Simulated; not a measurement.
## Field-gradient calculation of Al2O3

System: Al2O3 (Pmn2₁, 10 atoms in the cell).
Method: DFT, PBEsol, plane-wave PAW, default files, scalar-relativistic, no spin polarisation.

It belongs to a series of runs on one base structure; here: functional PBEsol at the relaxed positions.

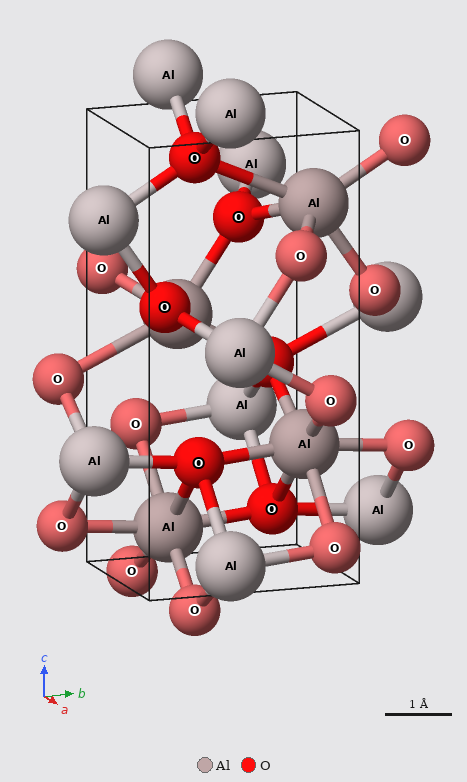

**Figure 1.** The structure as given in the input (ball-and-stick view of the cell of the calculation, seen slightly off an axis; neighbours outside the cell are drawn fainter).

### Input file
```yaml
crystal:
  lattice:
    - [2.7895, 0.0, 0.0]
    - [0.0, 3.4009, 0.0]
    - [0.0, 0.0, 7.0762]
  atoms:
    - { symbol: Al, position: [0.743173761, 0.8589815833, 0.8232046871] }
    - { symbol: Al, position: [0.7431297371, 0.8144002448, 0.2928108783] }
    - { symbol: Al, position: [0.2431738728, 0.3589852018, 0.5544747868] }
    - { symbol: Al, position: [0.2431293817, 0.3144074248, 0.0848504159] }
    - { symbol: O, position: [0.2431348652, 0.792450635, 0.4322075959] }
    - { symbol: O, position: [0.2430905488, 0.8114149403, 0.1068690669] }
    - { symbol: O, position: [0.7431743523, 0.1510764189, 0.6198955921] }
    - { symbol: O, position: [0.2431697025, 0.6510957636, 0.7577627617] }
    - { symbol: O, position: [0.7431316019, 0.2924769083, 0.945446643] }
    - { symbol: O, position: [-0.2569078233, 0.311410879, 0.2707775723] }
kpoints:
  mp_grid: { grid: [11, 9, 5] }
scf:
  occupations: { method: fermi_dirac, width: 0.02 }
hamiltonian:
  xc: pbesol
  pseudopotentials: { kind: paw }
output:
  forces: true
  stress: true
  populations: true
  efg:
    quadrupole_moments_barn: { Al: 0.1466, O: -0.02558 }
    contact_densities: true
  write_density: true
  write_potential: true
  elf: true
  volumetric_format: npy
```

Run on 4 threads of Arm Neoverse V2, 24 GiB of memory available, shared host.

Command:
```bash
dft run input.yaml --threads 4 --pin off --max-ram 8192MiB --backend cpu --events-out ev --progress --plain --runs-dir out
```

### Log
```
Warning: at least one further symmetry operation maps every atom of the structure, as the run holds it, onto an atom to within 2.71e-5 (fractional), and is not used: no operation is sought that the atoms, as the run holds them, miss by more than 2.00e-5, twice crystal.symmetry.tolerance (1.0e-5). The run uses 1 unitary operations. The run imposes no operation that its atoms and lattice do not hold. Figures that only the operations left out would make equal are not made equal, and some can differ by far more than the structure misses those operations by: interpolated phonon frequencies and what the tetrahedron methods give by atom among them (crystal.symmetry.tolerance lists what is known). If the more symmetric structure is meant (of a frozen-density pass: in the run whose state it reads), write the positions to more decimals or symmetrise them. If the atoms are displaced on purpose, the operation is rightly left out
Engine: dft, aarch64-unknown-linux-gnu
Pseudopotentials: kind: paw
Pseudopotential: Al, paw, valence charge 3, recommended cutoff 420 eV (normal), Al.paw
Pseudopotential: O, paw, valence charge 6, recommended cutoff 420 eV (normal), O.paw
Functional definition: PBEsol
  exchange = pbesol_x
  correlation = pbesol_c
Crystal: 10 atoms, lattice volume = 67.131 Å³
Basis set: ecut = 420 eV, 1325 PW (Γ), exchange–correlation on 40×48×96 points (8 copies of the dense FFT grid, shifted against one another)
Bands: 34, of which v1, the nominal top of the filled ones, is band 24 counted from 1 (23 counted from 0)
Symmetry: 1 space group operations
Space group: P1 (ITA 1), of the structure as read, at distance tolerance 4.1e-5 Å
k-points: 248 of 495 (time reversal used)
Non-local potential: Al, projectors of the file, l = 0: 2, l = 1: 2, l = 2: 1
Non-local potential: O, projectors of the file, l = 0: 2, l = 1: 2, l = 2: 1
PAW form: soft (Blöchl's): semilocal exchange-correlation on the pseudo side does not see the compensation charge
PAW frozen core: Al, regenerated for the run's functional, and the local potential with it (the file was generated under x = pbe(κ = 0.804, μ = 0.2195149727645171), c = pbe(β = 0.06672455060314922))
PAW frozen core: O, regenerated for the run's functional, and the local potential with it (the file was generated under x = pbe(κ = 0.804, μ = 0.2195149727645171), c = pbe(β = 0.06672455060314922))
PAW one-centre angular grid: Al, 110 points (default); XC on 64 Gauss nodes
PAW one-centre angular grid: O, 110 points (default); XC on 64 Gauss nodes
Initial density: superposition of atomic densities (neutral atoms: chi_scale 0, normalization atom), corrected by the library's trained network
Initial wavefunctions: pseudopotential atomic-orbital guess
Functional: x = pbesol(κ = 0.804, μ = 0.12345679012345678), c = pbesol(β = 0.046)
SCF iter   1: F=—  HF=-5470.465038 eV  |F-HF|=—  |Δ(HF+E_count)|=         —  Δρ=2.11e-2  dr2=2.37e-1  ethr=1.77e-3  ⟨swp⟩=8.5  Hψ=49265  notcnv=0  defer=20
preconditioner: auto → Resta (q_TF=auto, 2.580 Å⁻¹)  ε∞=3.7  [insulator: Δε(μ)=5.639 eV  Ē_g=19.061 eV  σ=0.020 eV  W_gap=1.00  n_scr=20 (ndim 8)  ℏωp=31.4 eV  f_vac=0.000  D(μ)=0.00/eV (n_scr^D=0)  ε∞_Penn≈3.7]
SCF iter   2: F=—  HF=-5470.389760 eV  |F-HF|=—  |Δ(HF+E_count)|=   7.53e-2  Δρ=3.83e-3  dr2=1.59e-2  ethr=4.94e-4  ⟨swp⟩=2.5  Hψ=16139  notcnv=0  defer=1376
SCF iter   3: F=—  HF=-5470.386416 eV  |F-HF|=—  |Δ(HF+E_count)|=   3.34e-3  Δρ=1.82e-3  dr2=3.54e-3  ethr=3.31e-5  ⟨swp⟩=3.0  Hψ=12486  notcnv=0  defer=1376
SCF iter   4: F=—  HF=-5470.385397 eV  |F-HF|=—  |Δ(HF+E_count)|=   1.02e-3  Δρ=4.14e-4  dr2=7.02e-5  ethr=7.38e-6  ⟨swp⟩=2.2  Hψ=11782  notcnv=0  defer=1376
SCF iter   5: F=—  HF=-5470.385121 eV  |F-HF|=—  |Δ(HF+E_count)|=   2.76e-4  Δρ=2.02e-4  dr2=1.86e-5  ethr=1.46e-7  ⟨swp⟩=2.0  Hψ=12970  notcnv=0  defer=1376
SCF iter   6: F=—  HF=-5470.385116 eV  |F-HF|=—  |Δ(HF+E_count)|=   4.89e-6  Δρ=2.60e-5  dr2=2.67e-7  ethr=3.87e-8  ⟨swp⟩=2.0  Hψ=12037  notcnv=0  defer=1376
SCF iter   7: F=-5470.385116 eV  HF=-5470.385116 eV  |F-HF|=4.50e-8  |Δ(HF+E_count)|=   3.88e-8  Δρ=1.19e-5  dr2=6.27e-8  ethr=2.08e-10  ⟨swp⟩=16.6  Hψ=67473  notcnv=0
SCF 1 converged in 7 iterations: F = -5470.385116 eV  dr2 = 6.27e-8
  greatest PAW one-centre occupation: 0.877 electrons in one spin orbital (limit 2), on the O atom at site 7 (counted from 0), in its partial waves of l = 0
SCF converged after 7 iterations
Free energy (F): -5470.385116 eV
Harris-Foulkes:  -5470.385116 eV  (|F-HF|=4.50e-8)
Internal energy: -5470.385116 eV  (E = F + TS)
E sigma→0 (E₀):  -5470.385116 eV
Fermi energy:    15.717676 eV
--- Per-component energies (eV) ---
  E_band       = 203.000277
  E_kinetic    = 1239.966195
  E_local      = -1738.540261  (includes V_loc(G=0)·N_el)
  E_nonlocal   = 341.494460
  E_hartree    = 658.935338
  E_xc         = -621.284555
  E_vxc        = -712.050654  (∫ρ·V_xc dr)
  E_paw        = -2748.702566  (= ΣΔE_a)
  E_vpaw       = -245.756878  (= ΣTr[D̂ρ^β])
  E_aug_tail   = 0.015701  (compensation charges beyond the density's cutoff)
  E_ewald      = -2602.557711
  E_core_change = 0.288284  (= ΣΔE_core)
  E_smearing   = -0.000000  (= −TS)
  E_closure    = 0.000000  (closes the sum)
  Σ components = -5470.385116   (vs F -5470.385116, Δ=0.00e0)
--- Forces (eV/Å), atoms counted from 1 ---
  atom   1  Al    -0.00044218    -0.00592585     0.00053832
  atom   2  Al     0.00020303    -0.00087503    -0.00361573
  atom   3  Al     0.00012240    -0.00560626    -0.00146166
  atom   4  Al     0.00002152    -0.00164464     0.00364732
  atom   5  O     -0.00026491     0.03657063    -0.00933080
  atom   6  O      0.00047342     0.00464283     0.03570376
  atom   7  O     -0.00060821    -0.03382792     0.03051136
  atom   8  O      0.00012082    -0.03364287    -0.03030434
  atom   9  O     -0.00007677     0.03642807     0.00949737
  atom  10  O      0.00045186     0.00390922    -0.03518696
  max |Σ_I F_I| component: 2.82e-5 eV/Å
--- Stress (GPa, compression-positive) ---
      110.883942      -0.005582      -0.001182
       -0.005582     101.160930       0.003479
       -0.001182       0.003479     108.267399
  P = ⅓ Tr σ = 106.7708 GPa (1067.708 kbar)
--- PAW observables at the nuclei: V_zz in 10²¹ V/m², potentials from the cell's mean, atoms counted from 1 ---
  atom   1  Al V_zz =    +5.120327   η = 0.4959   by run symmetry: allowed   C_q = +18.1504 MHz
            electrostatic potential = -1238.113427 V   contact ρ = 10039.569801 e/Å³
  atom   2  Al V_zz =    +2.619697   η = 0.0434   by run symmetry: allowed   C_q = +9.2862 MHz
            electrostatic potential = -1237.085746 V   contact ρ = 10038.248153 e/Å³
  atom   3  Al V_zz =    +5.119640   η = 0.4961   by run symmetry: allowed   C_q = +18.1480 MHz
            electrostatic potential = -1238.114033 V   contact ρ = 10039.570524 e/Å³
  atom   4  Al V_zz =    +2.619115   η = 0.0432   by run symmetry: allowed   C_q = +9.2842 MHz
            electrostatic potential = -1237.085822 V   contact ρ = 10038.248029 e/Å³
  atom   5  O  V_zz =    -5.626444   η = 0.3438   by run symmetry: allowed   C_q = +3.4801 MHz
            electrostatic potential = -629.719809 V   contact ρ = 2140.467999 e/Å³
  atom   6  O  V_zz =    -2.575055   η = 0.3740   by run symmetry: allowed   C_q = +1.5927 MHz
            electrostatic potential = -628.467330 V   contact ρ = 2140.383706 e/Å³
  atom   7  O  V_zz =    -5.954254   η = 0.6965   by run symmetry: allowed   C_q = +3.6828 MHz
            electrostatic potential = -630.939609 V   contact ρ = 2140.138139 e/Å³
  atom   8  O  V_zz =    -5.955227   η = 0.6964   by run symmetry: allowed   C_q = +3.6834 MHz
            electrostatic potential = -630.939655 V   contact ρ = 2140.137683 e/Å³
  atom   9  O  V_zz =    -5.626813   η = 0.3438   by run symmetry: allowed   C_q = +3.4803 MHz
            electrostatic potential = -629.719700 V   contact ρ = 2140.468031 e/Å³
  atom  10  O  V_zz =    -2.576387   η = 0.3733   by run symmetry: allowed   C_q = +1.5936 MHz
            electrostatic potential = -628.467555 V   contact ρ = 2140.383502 e/Å³
--- Band table (eV; the first three rows and the last of 248) ---
  k-point 0: bands = ["-10.3534", "-7.9442", "-7.8533", "-6.1832", "-5.2546", "-4.4014", "3.4481", "5.4839", "5.5720", "5.8438", "6.3948", "6.4949", "7.9157", "8.0091", "8.0300", "8.0307", "9.0796", "9.4633", "9.8418", "9.9706", "10.1372", "10.6631", "12.4368", "12.8638", "18.5650", "18.7188", "20.3895", "21.5389", "21.8786", "23.3426", "25.5255", "25.5495", "26.1712", "26.6443"]
  k-point 1: bands = ["-10.3241", "-8.4030", "-7.3036", "-6.1903", "-5.3846", "-4.3947", "3.4382", "5.1704", "5.5528", "6.1554", "6.5233", "6.7866", "7.2449", "7.6560", "8.4456", "8.7042", "8.8435", "9.6491", "9.6649", "9.7697", "10.2227", "10.6632", "12.4122", "12.6569", "18.7068", "18.8181", "20.3007", "20.8750", "22.7253", "23.4958", "25.3464", "25.8131", "26.1190", "26.3158"]
  k-point 2: bands = ["-10.2713", "-8.7061", "-6.7622", "-6.2376", "-5.6527", "-4.3873", "3.4207", "4.9816", "5.5826", "6.1049", "6.5781", "7.1180", "7.4249", "7.7319", "8.1893", "8.8788", "8.8948", "9.3283", "9.3738", "10.2037", "10.3003", "10.6631", "12.0821", "12.5137", "18.8628", "19.1356", "20.1214", "20.3232", "23.6203", "23.9938", "24.9670", "25.3640", "26.1326", "26.4748"]
  k-point 247: bands = ["-8.2072", "-7.5976", "-6.6459", "-6.3344", "-5.4629", "-5.2629", "4.0235", "4.1831", "4.5133", "4.9329", "5.6603", "6.0196", "6.4250", "6.9068", "7.6217", "7.7659", "8.2846", "8.4972", "9.4174", "9.6970", "10.3034", "10.6912", "11.4708", "11.6968", "19.7774", "20.0449", "20.6975", "21.0206", "23.3114", "23.4642", "24.0595", "24.4557", "25.6898", "26.3816"]
--- Löwdin populations: 10 sites ---
  site symbol       q [e]
     0     Al      1.6015
     1     Al      1.6625
     2     Al      1.6015
     3     Al      1.6625
     4      O      6.8255
     5      O      6.8044
     6      O      6.8711
     7      O      6.8711
     8      O      6.8255
     9      O      6.8044
  spilling = 0.009790 (of n_electrons = 48.000000)
```

### File populations.tsv
```
# site	symbol	l	j	q
# orbitals = lowdin
# n_electrons = 48.000000
# spilling = 0.009790
0	Al	0_3S	-	0.416738
0	Al	1_3P	-	1.184778
1	Al	0_3S	-	0.406333
1	Al	1_3P	-	1.256200
2	Al	0_3S	-	0.416744
2	Al	1_3P	-	1.184762
3	Al	0_3S	-	0.406330
3	Al	1_3P	-	1.256208
4	O	0_2S	-	1.572360
4	O	1_2P	-	5.253160
5	O	0_2S	-	1.572207
5	O	1_2P	-	5.232156
6	O	0_2S	-	1.565534
6	O	1_2P	-	5.305559
7	O	0_2S	-	1.565522
7	O	1_2P	-	5.305585
8	O	0_2S	-	1.572361
8	O	1_2P	-	5.253152
9	O	0_2S	-	1.572201
9	O	1_2P	-	5.232170
```

### File rho_z.tsv
```
# z_ang	rho[e/angstrom^3]
# format = dft-planar-average/11
# lattice	2.789500000	0.000000000	0.000000000
# lattice	0.000000000	3.400900000	0.000000000
# lattice	0.000000000	0.000000000	7.076200000
# sites	10
# site	13	2.073083206	2.921310467	5.825161007
# site	13	2.072960402	2.769693793	2.071988337
# site	13	0.678333518	1.220872773	3.923574486
# site	13	0.678209410	1.069268211	0.600418513
# site	8	0.678224706	2.695045365	3.058387390
# site	8	0.678101086	2.759541070	0.756226891
# site	8	2.073084856	0.513795793	4.386505189
# site	8	0.678321885	2.214311582	5.362080854
# site	8	2.072965604	0.994684717	6.690169535
# site	8	-0.716644373	1.059077258	1.916076257
0.000000	6.617723e-1
0.147421	5.819673e-1
0.294842	6.036144e-1
0.442263	7.109559e-1
0.589683	8.276741e-1
0.737104	8.861893e-1
0.884525	8.615203e-1
1.031946	7.666166e-1
1.179367	6.547671e-1
1.326788	6.005501e-1
1.474208	6.432724e-1
1.621629	7.518162e-1
1.769050	8.526639e-1
1.916471	8.877493e-1
2.063892	8.392635e-1
2.211313	7.270067e-1
2.358733	6.137314e-1
2.506154	5.784763e-1
2.653575	6.475954e-1
2.800996	7.660355e-1
2.948417	8.525821e-1
3.095838	8.621240e-1
3.243258	7.853410e-1
3.390679	6.409809e-1
3.538100	4.954260e-1
3.685521	4.218843e-1
3.832942	4.462169e-1
3.980363	5.615405e-1
4.127783	7.216043e-1
4.275204	8.506319e-1
4.422625	8.983386e-1
4.570046	8.616895e-1
4.717467	7.800278e-1
4.864888	7.316041e-1
5.012308	7.701685e-1
5.159729	8.524570e-1
5.307150	8.979521e-1
5.454571	8.617589e-1
5.601992	7.413078e-1
5.749413	5.809966e-1
5.896833	4.563556e-1
6.044254	4.194720e-1
6.191675	4.810368e-1
6.339096	6.206905e-1
6.486517	7.698263e-1
6.633938	8.571133e-1
6.781358	8.585291e-1
6.928779	7.802809e-1
```

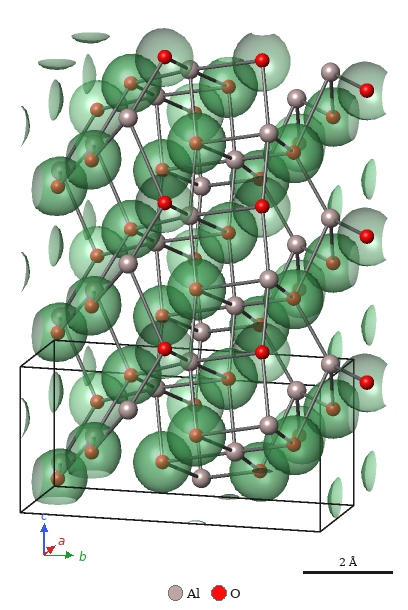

**Figure 2.** Isosurface of the valence charge density (pseudo) at 1.5 e/Å³ (green), seen at an oblique angle. Sticks mark near contacts. The outline is the cell set on symmetry axes. At this value the density breaks into separate islands; it holds about 55 % of the electrons treated as valence. It is pinched off along the Al–O (1.63 Å), Al–O (1.70 Å) and Al–O (1.75 Å) contacts. On the grid the lowest density along these lines, outside the cores, is 0.79 e/Å³ (Al–O, 1.63 Å), 0.68 e/Å³ (Al–O, 1.70 Å) and 0.6 e/Å³ (Al–O, 1.75 Å). The fields are those of the smooth PAW valence density.

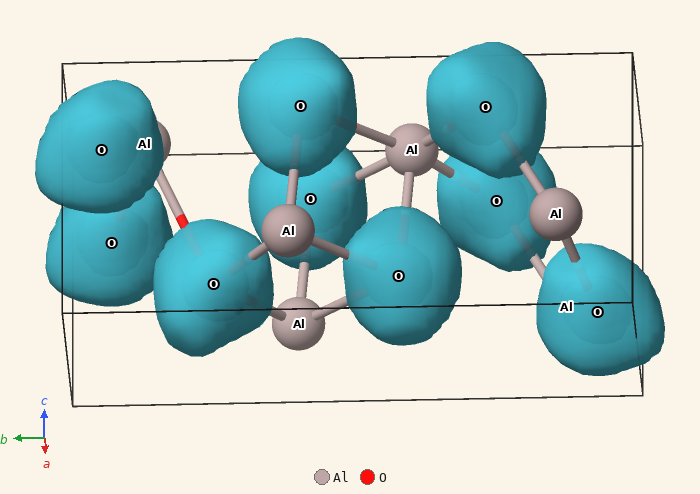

**Figure 3.** Isosurface of the ELF at 0.75 (cyan), seen at an oblique angle. Core shells and regions of very low density are left out. Sticks mark near contacts. The outline is the cell set on symmetry axes. Profiles from the grid: Al–O (1.63 Å): the ELF is about 0.85 at the midpoint. Al–O (1.70 Å): the ELF is about 0.80 at the midpoint.

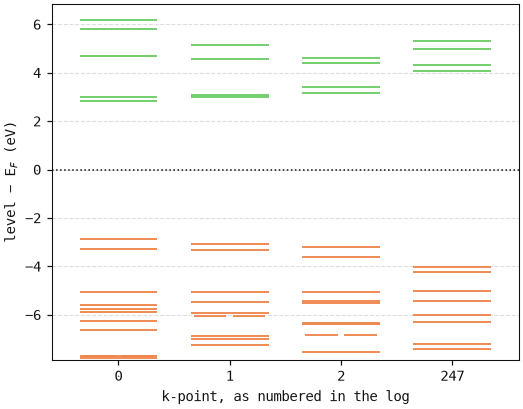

**Figure 4.** Kohn–Sham levels near the Fermi level (dotted) at the few k-points that the log prints; levels within 0.02 eV of each other stand side by side. Among these points the highest filled and lowest empty levels are 5.70 eV apart, which is the gap on the mesh.

### Key numbers

| quantity | value |
| --- | --- |
| outcome | converged |
| space group (tolerance 0.01 Å) | Pmn2₁ (31) |
| electrons treated | 48 |
| free energy | −5470.3851 eV |
| Fermi energy | 15.718 eV |
| gap on the k-point mesh | 5.70 eV |
| pressure | 106.77 GPa |
| field gradient V_zz (10²¹ V/m²) | Al 5.12, Al 2.62, Al 5.12, Al 2.62, O −5.63, O −2.58, O −5.95, O −5.96 (the first 8 of 10 sites) |
| largest force (length of the vector) | 0.046 eV/Å |
| wall time | 17 s (CPU time 65 s) |
| peak memory | 0.69 GiB |

### Notes

The source structure is a doubtful database entry. The cell is under a pressure of 107 GPa at this level, so it is not at its equilibrium volume.
